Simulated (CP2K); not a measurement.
**N2 (nitrogen): GFN1-xTB**

Aim: the vertical ionisation energy of N2 (nitrogen) at GFN1-xTB, from 2 runs. 

The calculation is run with CP2K 2026.2.

4 further runs of the same task are left out: 2 that didn't finish, 2 set aside as unsound or not needed.

**What was measured.**

From NIST CCCBDB, for the gas: vertical ionisation energy 15.58 eV.

The results are compared with them further down.

## (1) The structure to begin with

N2 has 2 atoms, charge 0, and is taken as a singlet. SMILES: `N#N`. The coordinates come from a PBE0-D4/def2-TZVP relaxation.

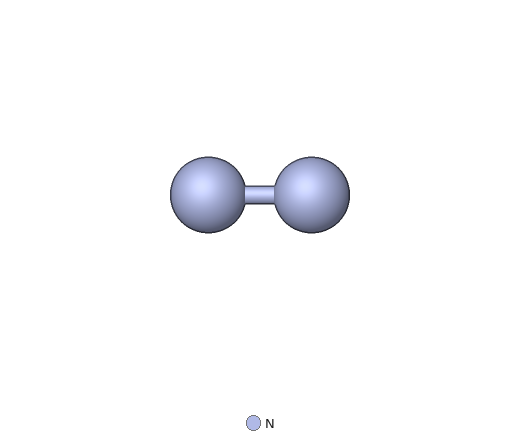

Viewed from a chosen angle; nitrogen light blue.

## (2) The energy at GFN1-xTB

File qs.inp:

```
&GLOBAL
   PROJECT qs
   RUN_TYPE ENERGY
   PRINT_LEVEL MEDIUM
&END GLOBAL

&FORCE_EVAL
   METHOD QUICKSTEP
   &DFT
      &QS
         METHOD XTB
         EPS_DEFAULT 1.0E-10
         &XTB
            GFN_TYPE 1
            CHECK_ATOMIC_CHARGES F
         &END XTB
      &END QS
      &POISSON
         PERIODIC NONE
         POISSON_SOLVER ANALYTIC
      &END POISSON
      &SCF
         SCF_GUESS ATOMIC
         EPS_SCF 1.0E-07
         MAX_SCF 80
         ADDED_MOS 8
         &DIAGONALIZATION
            ALGORITHM STANDARD
         &END DIAGONALIZATION
         &MIXING
            METHOD BROYDEN_MIXING
            ALPHA 0.4
            NBUFFER 8
         &END MIXING
      &END SCF
      &PRINT
         &MOMENTS
            PERIODIC F
            REFERENCE COM
            MAX_MOMENT 1
         &END MOMENTS
         &MO ON
            ENERGIES T
            OCCUPATION_NUMBERS T
            NDIGITS 6
            &EACH
               QS_SCF 0
            &END EACH
            ADD_LAST NUMERIC
         &END MO
         &HIRSHFELD OFF
         &END HIRSHFELD
      &END PRINT
   &END DFT
   &SUBSYS
      &CELL
         ABC 12.9 12.3 12.5
         PERIODIC NONE
      &END CELL
      &COORD
         N      6.915500     5.999700     6.489800
         N      5.984500     6.300300     6.010200
      &END COORD
   &END SUBSYS
&END FORCE_EVAL
```

Command:

```bash
$ OMP_NUM_THREADS=1 cp2k.psmp -i qs.inp > qs.out 2>&1
```

The program printed (excerpt; [...] marks lines left out):

```text
CP2K| version string:                                       CP2K version 2026.2
[...]
 GLOBAL| Method name                                                        CP2K
[...]
 GLOBAL| Run type                                                         ENERGY
[...]
 *** WARNING in qs_environment.F:2210 :: More added MOs requested than     ***
 *** available. The full set of unoccupied MOs will be used. Use           ***
 *** 'ADDED_MOS -1' to always use all available MOs and to get rid of this ***
[...]
                             - Atoms:                                          2
[...]
                             - Spherical basis functions:                      8
[...]
 Number of electrons:                                                         10
[...]
     1 NoMix/Diag. 0.40E+00    0.0     0.00008545        -6.3332838316 -6.33E+00
[...]
     5 Broy./Diag. 0.40E+00    0.0     0.00000002        -6.3332838353  1.23E-08
  *** SCF run converged in     5 steps ***
[...]
 TB_DIPOLE| Moment [Debye]          0.00000000      -0.00000000       0.00000000
 TB_DIPOLE| Derivative [a.u.]       0.00000000       0.00000000       0.00000000
[...]
 ENERGY| Total FORCE_EVAL ( QS ) energy [hartree]             -6.333283835327841
[...]
```

Run time: 1 s. Hardware: 1 thread of Intel Xeon Platinum 8488C (Sapphire Rapids), shared host; peak memory 0.19 GiB.

## (3) The doublet cation, same level

File qs.inp:

```
&global
  project qs
  run_type ENERGY
  print_level MEDIUM
&end global

&force_eval
  method Quickstep
  &dft
    charge 1
    multiplicity 2
    unrestricted_kohn_sham T
    &qs
      method XTB
      eps_default 1.0E-10
      &xtb
        gfn_type 1
        check_atomic_charges F
      &end xtb
    &end qs
    &poisson
      periodic NONE
      poisson_solver ANALYTIC
    &end poisson
    &scf
      scf_guess ATOMIC
      eps_scf 1.0E-07
      max_scf 80
      added_mos 8
      &diagonalization
        algorithm STANDARD
      &end diagonalization
      &mixing
        method BROYDEN_MIXING
        alpha 0.4
        nbuffer 8
      &end mixing
    &end scf
    &print
      &moments
        periodic F
        reference COM
        max_moment 1
      &end moments
      &mo ON
        energies T
        occupation_numbers T
        ndigits 6
        &each
          qs_scf 0
        &end each
        add_last NUMERIC
      &end mo
      &hirshfeld OFF
      &end hirshfeld
    &end print
  &end dft
  &subsys
    &cell
      abc 12.9 12.3 12.5
      periodic NONE
    &end cell
    &coord
      N      6.915500     5.999700     6.489800
      N      5.984500     6.300300     6.010200
    &end coord
  &end subsys
&end force_eval
```

Command:

```bash
$ OMP_NUM_THREADS=1 cp2k.psmp -i qs.inp > qs.out 2>&1
```

The program printed (excerpt; [...] marks lines left out):

```text
CP2K| version string:                                       CP2K version 2026.2
[...]
 GLOBAL| Method name                                                        CP2K
[...]
 GLOBAL| Run type                                                         ENERGY
[...]
 *** WARNING in qs_environment.F:2191 :: More ADDED_MOs requested for beta ***
 *** spin than available.                                                  ***
 *** WARNING in qs_environment.F:2210 :: More added MOs requested than     ***
 *** available. The full set of unoccupied MOs will be used. Use           ***
 *** 'ADDED_MOS -1' to always use all available MOs and to get rid of this ***
[...]
                             - Atoms:                                          2
[...]
                             - Spherical basis functions:                      8
[...]
 Number of electrons:                                                          5
[...]
     1 NoMix/Diag. 0.40E+00    0.0     0.00432639        -5.6091499661 -5.61E+00
[...]
     8 Broy./Diag. 0.40E+00    0.0     1.4558E-09        -5.6091722489 -1.37E-07
  *** SCF run converged in     8 steps ***
[...]
 TB_DIPOLE| Moment [Debye]         -0.00000000       0.00000000      -0.00000000
 TB_DIPOLE| Derivative [a.u.]       0.00000000       0.00000000       0.00000000
[...]
 ENERGY| Total FORCE_EVAL ( QS ) energy [hartree]             -5.609172248920328
[...]
```

Wall time 0.99 s (1 thread of Intel Xeon Platinum 8488C (Sapphire Rapids), shared host); peak memory 0.19 GiB.

## (4) Summary of results

Level: GFN1-xTB.

| quantity | value |
| --- | --- |
| singlet N2: total energy | -6.33328 Eh |
| singlet N2: dipole moment (from atomic charges alone) | 0.00 D |
| singlet N2: HOMO energy | -14.02 eV |
| singlet N2: LUMO energy | -7.98 eV |
| singlet N2: HOMO–LUMO gap | 6.05 eV |
| singlet N2: dispersion energy | -0.42 kJ/mol |
| doublet cation: total energy | -5.60917 Eh |
| doublet cation: HOMO energy (highest over α and β) | -25.39 eV |
| doublet cation: LUMO energy (lowest over α and β) | -25.39 eV |
| doublet cation: dispersion energy | -0.42 kJ/mol |
| vertical ionisation energy (to the doublet cation) | 19.704 eV |

What this shows: Removing an electron at fixed nuclei costs 19.70 eV (454 kcal/mol). The measured vertical value is 15.58 eV (NIST CCCBDB): this level is 4.12 eV (26 %) too high. xTB total energies overstate such differences by several eV unless an empirical shift is taken off; none is applied here.
